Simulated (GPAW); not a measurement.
# MgI₂ with and without local fields

MgI₂ (space group P3̄m1, No. 164), with a = 4.140 Å and c = 6.880 Å. The response was computed with PBE in GPAW, in the random-phase approximation with local fields, on a mesh of 9 × 9 × 5 k-points, with Lorentzian lines of 0.30 eV full width, widened afterwards by a Gaussian of 0.47 eV to dampen the ripples of the k-mesh. The field points along the optic axis.

An outer field makes the electrons answer unevenly within the cell, and that unevenness acts back on them. Leaving it out gives the dashed curve.

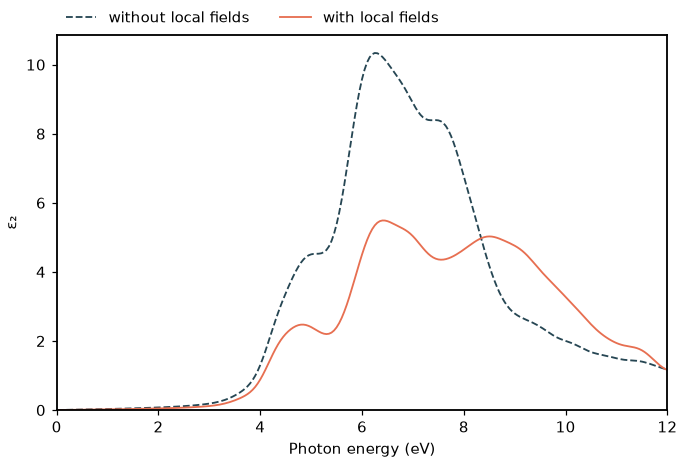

Local fields take the electrons' dielectric constant ε∞ from 4.86 to 3.77, a change of −22.5 %. Below 8.3 eV they shrink the area under ε₂ by 44 %; above it ε₂ grows, so strength moves to higher energies. The tallest peak of ε₂ stays near 6.4 eV while its height goes from 10.3 to 5.49.

Weak waves in the curves can still stem from the k-mesh. The attraction between electron and hole is left out; it would move strength to lower energies. PBE as a rule gives too small a gap, so direct absorption probably starts at a higher energy in the real crystal. Spin–orbit coupling, sizeable for I, isn't included.

Measured cost of this study's runs, whether or not they are used above (GPAW, PBE, MgI2, 3 atoms, cutoff 500 eV), all on 1 thread of Arm Neoverse V2, shared host:

| run | k-mesh | local-field cutoff | wall time |
| --- | --- | --- | --- |
| SCF | 6×6×4 | – | 14 s |
| states at fixed density | 9×9×5 | – | 5.9 min |
| dielectric function | 9×9×5 | 50 eV | 37 s |

Each time is that of one step. Some steps read the files of earlier runs, which need not all be listed here.
